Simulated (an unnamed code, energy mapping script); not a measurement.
**Ba2FeMoO6: energy mapping under PBEsol+U (3.6/1.6 eV, AMF)**

Wanted: the magnetic order of Ba2FeMoO6, its couplings and an estimate of its ordering temperature, by PBEsol+U (3.6/1.6 eV, AMF).

Program: the unnamed code. Level of theory: PBEsol with U = 3.6 eV on Fe d and U = 1.6 eV on Mo d, around mean field, ortho-atomic projectors, standard search for lower states, double counting around the mean field; plane waves, U on orthogonalised atomic orbitals unless named otherwise, collinear spin, no spin–orbit coupling. Results are calculated unless marked as measured.

## (1) The starting structure

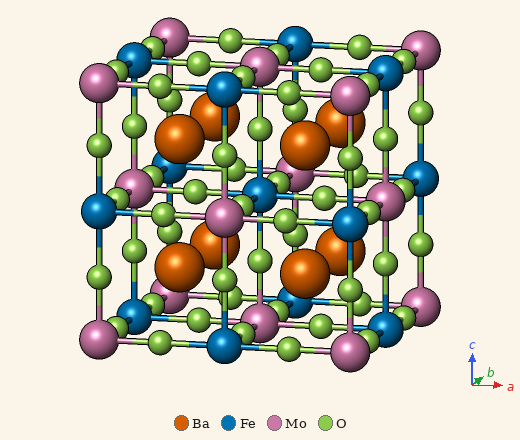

The starting structure, seen slightly off an axis (barium orange, iron blue, molybdenum pink, oxygen green). This picture shows the conventional cell, with its axes. Some periodic images of atoms are drawn too.

The U corrects the self-interaction that lets semilocal functionals spread d and f electrons too far. Its value here is typed, not computed. Double counting around the mean field suits weakly correlated, itinerant shells better than the localised limit. Settings are also changed on purpose: standard search for lower states, double counting around the mean field.

## (2) Run 1 (parallel; cell A, 20 atoms)

Each cell gets its own parallel run on the same mesh, so that most of the mesh error cancels in the differences.

input.yaml

```yaml
crystal:
  lattice:
    - [0.0, -4.0345, -4.0345]
    - [-4.0345, 0.0, -4.0345]
    - [4.0345, 4.0345, -8.069]
  atoms:
    - { symbol: Ba, position: [0.125, 0.125, 0.625] }
    - { symbol: Ba, position: [0.625, 0.625, 0.125] }
    - { symbol: Ba, position: [0.375, 0.375, 0.875] }
    - { symbol: Ba, position: [0.875, 0.875, 0.375] }
    - { symbol: Fe, position: [0.75, 0.75, 0.75], spin: 4.0 }
    - { symbol: Fe, position: [0.25, 0.25, 0.25], spin: 4.0 }
    - { symbol: Mo, position: [0.5, 0.5, 0.5] }
    - { symbol: Mo, position: [0.0, 0.0, 0.0] }
    - { symbol: O, position: [0.6216, 0.1352, 0.6216] }
    - { symbol: O, position: [0.1216, 0.6352, 0.1216] }
    - { symbol: O, position: [0.1352, 0.6216, 0.6216] }
    - { symbol: O, position: [0.6352, 0.1216, 0.1216] }
    - { symbol: O, position: [0.8784, 0.3648, 0.8784] }
    - { symbol: O, position: [0.3784, 0.8648, 0.3784] }
    - { symbol: O, position: [0.3648, 0.8784, 0.8784] }
    - { symbol: O, position: [0.8648, 0.3784, 0.3784] }
    - { symbol: O, position: [0.8784, 0.8784, 0.8784] }
    - { symbol: O, position: [0.3784, 0.3784, 0.3784] }
    - { symbol: O, position: [0.6216, 0.6216, 0.6216] }
    - { symbol: O, position: [0.1216, 0.1216, 0.1216] }
magnetization:
  spin_polarized: true
kpoints:
  mp_grid: { grid: [5, 5, 5] }
hamiltonian:
  xc: pbesol
  hubbard:
    sites:
      - { species: Fe, l: d, u_eff: 3.6 }
      - { species: Mo, l: d, u_eff: 1.6 }
    double_counting: amf
    projectors: ortho-atomic
scf:
  occupations: { method: fermi_dirac, width: 0.05 }
  lower_state_search: standard
output:
  eigenvalues: true
```

On the command line:

```
$ dft run input.yaml --threads 4 --pin off --max-ram 14336MiB --backend cpu --events-out ev --progress --plain --runs-dir out
```

Numbers of over 12 decimals in the logs are rounded to 6 here.

The log of the run:

```text
Engine: dft, aarch64-unknown-linux-gnu
Pseudopotentials: kind: paw
Pseudopotential: Ba, paw, valence charge 10, recommended cutoff 420 eV (normal), Ba.paw
Pseudopotential: Fe, paw, valence charge 16, recommended cutoff 420 eV (normal), Fe.paw
Pseudopotential: Mo, paw, valence charge 14, recommended cutoff 420 eV (normal), Mo.paw
Pseudopotential: O, paw, valence charge 6, recommended cutoff 420 eV (normal), O.paw
Functional definition: PBEsol
  exchange = pbesol_x
  correlation = pbesol_c
Crystal: 20 atoms, lattice volume = 262.681 Å³
Basis set: ecut = 420 eV, 5173 PW (Γ)
Bands: 110, of which v1, the nominal top of the filled ones, is band 86 counted from 1 (85 counted from 0)
Symmetry: 24 space group operations
Space group: Fm-3m (ITA 225), of the structure as read, at distance tolerance 6.4e-5 Å
Magnetic group: BNS 225.116 (UNI 1618), of the structure as read, at distance tolerance 6.4e-5 Å
k-points: 19 of 125
Non-local potential: Ba, projectors of the file, l = 0: 3, l = 1: 2, l = 2: 2, l = 3: 2
Non-local potential: Fe, projectors of the file, l = 0: 3, l = 1: 2, l = 2: 3, l = 3: 1
Non-local potential: Mo, projectors of the file, l = 0: 3, l = 1: 2, l = 2: 2, l = 3: 1
Non-local potential: O, projectors of the file, l = 0: 2, l = 1: 2, l = 2: 1
PAW form: soft (Blöchl's): semilocal exchange-correlation on the pseudo side does not see the compensation charge
PAW frozen core: Ba, regenerated for the run's functional, and the local potential with it (the file was generated under x = pbe(κ = 0.804, μ = 0.219515), c = pbe(β = 0.066725))
PAW frozen core: Fe, regenerated for the run's functional, and the local potential with it (the file was generated under x = pbe(κ = 0.804, μ = 0.219515), c = pbe(β = 0.066725))
PAW frozen core: Mo, regenerated for the run's functional, and the local potential with it (the file was generated under x = pbe(κ = 0.804, μ = 0.219515), c = pbe(β = 0.066725))
PAW frozen core: O, regenerated for the run's functional, and the local potential with it (the file was generated under x = pbe(κ = 0.804, μ = 0.219515), c = pbe(β = 0.066725))
PAW one-centre angular grid: Ba, 194 points (default); XC on 64 Gauss nodes
PAW one-centre angular grid: Fe, 590 points (default); XC on 64 Gauss nodes
PAW one-centre angular grid: Mo, 590 points (default); XC on 64 Gauss nodes
PAW one-centre angular grid: O, 110 points (default); XC on 64 Gauss nodes
Initial density: superposition of atomic densities (chi_scale 0.1, normalization cell, long waves kept (reshape's long-wave potential 0.00 eV rms))
Starting moments: Σ|m| = 8 μB on 2 of 20 sites
Initial wavefunctions: pseudopotential atomic-orbital guess
Functional: x = pbesol(κ = 0.804, μ = 0.123457), c = pbesol(β = 0.046)
[...]
Starting moments: Σ|m| = 6.3 μB on 2 of 20 sites
[...]
spin=Collinear: Kerker preconditioning applied to the charge; magnetization (m = ρ↑ − ρ↓) channel mixes plain (no charge-response kernel on spin).
[...]
spin-set hold released at iteration 7 (site moments contracting): the magnetisation degrees of freedom join the quasi-Newton model from the next iteration; the mixer history was flushed
[...]
SCF 5 converged in 18 iterations: F = -48890.129284 eV  dr2 = 2.49e-8
an SCF from antiferromagnetic starting moments (0.00, 0.00, 0.00, 0.00, 3.15, -3.15, 0.00, 0.00, 0.00, 0.00, 0.00, 0.00, 0.00, 0.00, 0.00, 0.00, 0.00, 0.00, 0.00, 0.00 Bohr magnetons, atom by atom) closed no lower than the state that the run had reached (+684.14 meV in free energy), which stands; the SCF set out from the atoms and, under a Hubbard term, can stand on another filling of the shells than the run's state, so that by this SCF it is not known whether that order lies lower
Symmetry: 4 space group operations
k-points: 63 of 125
[...]
spin=Collinear: Kerker preconditioning applied to the charge; magnetization (m = ρ↑ − ρ↓) channel mixes plain (no charge-response kernel on spin).
[...]
an SCF along what the orbitals of the run's state read of its open shells (or to have them read: on a GPU, or by another smearing), with 20 of the crystal's symmetry operations given up (63 k-points in place of 19), reached no lower state that the run goes on to. This is no proof of a minimum
[...]
spin=Collinear: Kerker preconditioning applied to the charge; magnetization (m = ρ↑ − ρ↓) channel mixes plain (no charge-response kernel on spin).
[...]
an SCF along what the orbitals of the run's state read of its open shells (or to have them read: on a GPU, or by another smearing), with 20 of the crystal's symmetry operations given up (39 k-points in place of 19), reached no lower state that the run goes on to. This is no proof of a minimum
Starting moments: Σ|m| = 18 μB on 4 of 20 sites
[...]
spin=Collinear: Kerker preconditioning applied to the charge; magnetization (m = ρ↑ − ρ↓) channel mixes plain (no charge-response kernel on spin).
[...]
SCF 6 converged in 22 iterations: F = -48890.187385 eV  dr2 = 1.39e-8
[...]
spin=Collinear: Kerker preconditioning applied to the charge; magnetization (m = ρ↑ − ρ↓) channel mixes plain (no charge-response kernel on spin).
[...]
spin=Collinear: Resta preconditioning applied to the charge; magnetization (m = ρ↑ − ρ↓) channel mixes plain (no charge-response kernel on spin).
[...]
this SCF's setup event announced max_iter 8: a cap that the engine derives, which gives way to 168 iterations because this look along open shells stands lower than the state that it set out from. From here on the SCF can send more iterations than it announced.
[...]
SCF 7 converged in 9 iterations: F = -48892.951780 eV  dr2 = 2.47e-9
[...]
spin=Collinear: Resta preconditioning applied to the charge; magnetization (m = ρ↑ − ρ↓) channel mixes plain (no charge-response kernel on spin).
[...]
SCF 8 converged in 2 iterations: F = -48892.951780 eV  dr2 = 8.68e-10
[...]
spin=Collinear: Resta preconditioning applied to the charge; magnetization (m = ρ↑ − ρ↓) channel mixes plain (no charge-response kernel on spin).
[...]
```

It took 45 min on 4 threads of Arm Neoverse V1, shared host; peak memory 8.9 GiB.

The run was stopped unfinished when the time set aside for it ran out, so what it printed is not taken as a result.

## (3) Run 2 (parallel; cell B, 20 atoms)

The parallel order again, as the reference for this cell.

input.yaml, the sections that differ from step 2:

```yaml
crystal:
  lattice:
    - [0.0, -4.0345, -4.0345]
    - [0.0, 4.0345, -4.0345]
    - [8.069, 0.0, 0.0]
  atoms:
    - { symbol: Ba, position: [0.0, 0.5, 0.75] }
    - { symbol: Ba, position: [0.5, 0.0, 0.25] }
    - { symbol: Ba, position: [0.0, 0.5, 0.25] }
    - { symbol: Ba, position: [0.5, 0.0, 0.75] }
    - { symbol: Fe, position: [0.5, 0.5, 0.0], spin: 4.0 }
    - { symbol: Fe, position: [0.0, 0.0, 0.5], spin: 4.0 }
    - { symbol: Mo, position: [0.5, 0.5, 0.5] }
    - { symbol: Mo, position: [0.0, 0.0, 0.0] }
    - { symbol: O, position: [0.5, 0.5, 0.7432] }
    - { symbol: O, position: [0.0, 0.0, 0.2432] }
    - { symbol: O, position: [0.7568, 0.2432, 0.0] }
    - { symbol: O, position: [0.2568, 0.7432, 0.5] }
    - { symbol: O, position: [0.5, 0.5, 0.2568] }
    - { symbol: O, position: [0.0, 0.0, 0.7568] }
    - { symbol: O, position: [0.2432, 0.7568, 0.0] }
    - { symbol: O, position: [0.7432, 0.2568, 0.5] }
    - { symbol: O, position: [0.7568, 0.7568, 0.0] }
    - { symbol: O, position: [0.2568, 0.2568, 0.5] }
    - { symbol: O, position: [0.2432, 0.2432, 0.0] }
    - { symbol: O, position: [0.7432, 0.7432, 0.5] }
kpoints:
  mp_grid: { grid: [5, 5, 3] }
# magnetization, hamiltonian, scf, output: as in step 2
```

The log of the run:

```text
Engine: dft, aarch64-unknown-linux-gnu
Pseudopotentials: kind: paw
Pseudopotential: Ba, paw, valence charge 10, recommended cutoff 420 eV (normal), Ba.paw
Pseudopotential: Fe, paw, valence charge 16, recommended cutoff 420 eV (normal), Fe.paw
Pseudopotential: Mo, paw, valence charge 14, recommended cutoff 420 eV (normal), Mo.paw
Pseudopotential: O, paw, valence charge 6, recommended cutoff 420 eV (normal), O.paw
Functional definition: PBEsol
  exchange = pbesol_x
  correlation = pbesol_c
Crystal: 20 atoms, lattice volume = 262.681 Å³
Basis set: ecut = 420 eV, 5175 PW (Γ)
Bands: 110, of which v1, the nominal top of the filled ones, is band 86 counted from 1 (85 counted from 0)
Symmetry: 32 space group operations
Space group: Fm-3m (ITA 225), of the structure as read, at distance tolerance 6.4e-5 Å
Magnetic group: BNS 225.116 (UNI 1618), of the structure as read, at distance tolerance 6.4e-5 Å
k-points: 12 of 75
Non-local potential: Ba, projectors of the file, l = 0: 3, l = 1: 2, l = 2: 2, l = 3: 2
Non-local potential: Fe, projectors of the file, l = 0: 3, l = 1: 2, l = 2: 3, l = 3: 1
Non-local potential: Mo, projectors of the file, l = 0: 3, l = 1: 2, l = 2: 2, l = 3: 1
Non-local potential: O, projectors of the file, l = 0: 2, l = 1: 2, l = 2: 1
PAW form: soft (Blöchl's): semilocal exchange-correlation on the pseudo side does not see the compensation charge
PAW frozen core: Ba, regenerated for the run's functional, and the local potential with it (the file was generated under x = pbe(κ = 0.804, μ = 0.219515), c = pbe(β = 0.066725))
PAW frozen core: Fe, regenerated for the run's functional, and the local potential with it (the file was generated under x = pbe(κ = 0.804, μ = 0.219515), c = pbe(β = 0.066725))
PAW frozen core: Mo, regenerated for the run's functional, and the local potential with it (the file was generated under x = pbe(κ = 0.804, μ = 0.219515), c = pbe(β = 0.066725))
PAW frozen core: O, regenerated for the run's functional, and the local potential with it (the file was generated under x = pbe(κ = 0.804, μ = 0.219515), c = pbe(β = 0.066725))
PAW one-centre angular grid: Ba, 194 points (default); XC on 64 Gauss nodes
PAW one-centre angular grid: Fe, 590 points (default); XC on 64 Gauss nodes
PAW one-centre angular grid: Mo, 590 points (default); XC on 64 Gauss nodes
PAW one-centre angular grid: O, 110 points (default); XC on 64 Gauss nodes
Initial density: superposition of atomic densities (chi_scale 0.1, normalization cell, long waves kept (reshape's long-wave potential 0.00 eV rms))
Starting moments: Σ|m| = 8 μB on 2 of 20 sites
Initial wavefunctions: pseudopotential atomic-orbital guess
Functional: x = pbesol(κ = 0.804, μ = 0.123457), c = pbesol(β = 0.046)
[...]
spin=Collinear: Resta preconditioning applied to the charge; magnetization (m = ρ↑ − ρ↓) channel mixes plain (no charge-response kernel on spin).
[...]
SCF 7 converged in 2 iterations: F = -48892.008726 eV  dr2 = 5.39e-9
[...]
Symmetry: 2 space group operations
k-points: 38 of 75
the translation (0.5, 0.5, 0.5) carries every atom to within crystal.symmetry.tolerance of an atom of its element with the starting moment reversed, but both spin channels are solved: the run starts from a saved state that isn't shown to keep it, or this solve from the single point that its walk made first
[...]
spin=Collinear: Resta preconditioning applied to the charge; magnetization (m = ρ↑ − ρ↓) channel mixes plain (no charge-response kernel on spin).
[...]
SCF 8 converged in 7 iterations: F = -48892.011777 eV  dr2 = 1.37e-8
the translation (0.5, 0.5, 0.5) carries every atom to within crystal.symmetry.tolerance of an atom of its element with the starting moment reversed, but both spin channels are solved: the run starts from a saved state that isn't shown to keep it, or this solve from the single point that its walk made first
[...]
spin=Collinear: Resta preconditioning applied to the charge; magnetization (m = ρ↑ − ρ↓) channel mixes plain (no charge-response kernel on spin).
[...]
SCF 9 converged in 2 iterations: F = -48892.011777 eV  dr2 = 3.28e-9
the translation (0.5, 0.5, 0.5) carries every atom to within crystal.symmetry.tolerance of an atom of its element with the starting moment reversed, but both spin channels are solved: the run starts from a saved state that isn't shown to keep it, or this solve from the single point that its walk made first
[...]
spin=Collinear: Resta preconditioning applied to the charge; magnetization (m = ρ↑ − ρ↓) channel mixes plain (no charge-response kernel on spin).
[...]
Starting moments: Σ|m| = 18 μB on 4 of 20 sites
[...]
spin=Collinear: Kerker preconditioning applied to the charge; magnetization (m = ρ↑ − ρ↓) channel mixes plain (no charge-response kernel on spin).
[...]
spin-set hold released at iteration 10 (site moments contracting): the magnetisation degrees of freedom join the quasi-Newton model from the next iteration; the mixer history was flushed
[...]
SCF 10 converged in 40 iterations: F = -48889.895455 eV  dr2 = 9.04e-10
the translation (0.5, 0.5, 0.5) carries every atom to within crystal.symmetry.tolerance of an atom of its element with the starting moment reversed, but both spin channels are solved: the run starts from a saved state that isn't shown to keep it, or this solve from the single point that its walk made first
[...]
spin=Collinear: Resta preconditioning applied to the charge; magnetization (m = ρ↑ − ρ↓) channel mixes plain (no charge-response kernel on spin).
[...]
this SCF's setup event announced max_iter 8: a cap that the engine derives, which gives way to 118 iterations because this look along open shells stands lower than the state that it set out from. From here on the SCF can send more iterations than it announced.
```

Elapsed: 45 min, on 4 threads; peak memory 5.9 GiB.

The run was stopped unfinished when the time set aside for it ran out, so what it printed is not taken as a result.

## (4) The fit

Each energy difference is a sum of couplings weighted by the pairs that the order reverses. A few near shells are fitted to the differences by least squares. Energies are those extrapolated to zero occupation width, not the free energies F.

No pair of orders in one cell converged with its signs kept, so no coupling can be fitted.

## (5) Results

```
couplings : not obtained
```

What this shows: The runs did not converge or finish, so there are no energies to compare.

[Logs and program files are shortened in this print: banners, set-up blocks, solver, clock and traceback lines can be left out without a mark of their own.]

[Logs are printed without paths, hosts, clocks, repeated set-up lines and the standing remarks that a program may print on its own settings, such as how far it seeks lower states.]

[Hosts, paths, dates, database ids (printed as entryN), source tags and the programs' standing remarks are cut or masked in the printed files.]

[Where a cell is said to come from a database of computed structures, the database is the Materials Project.]
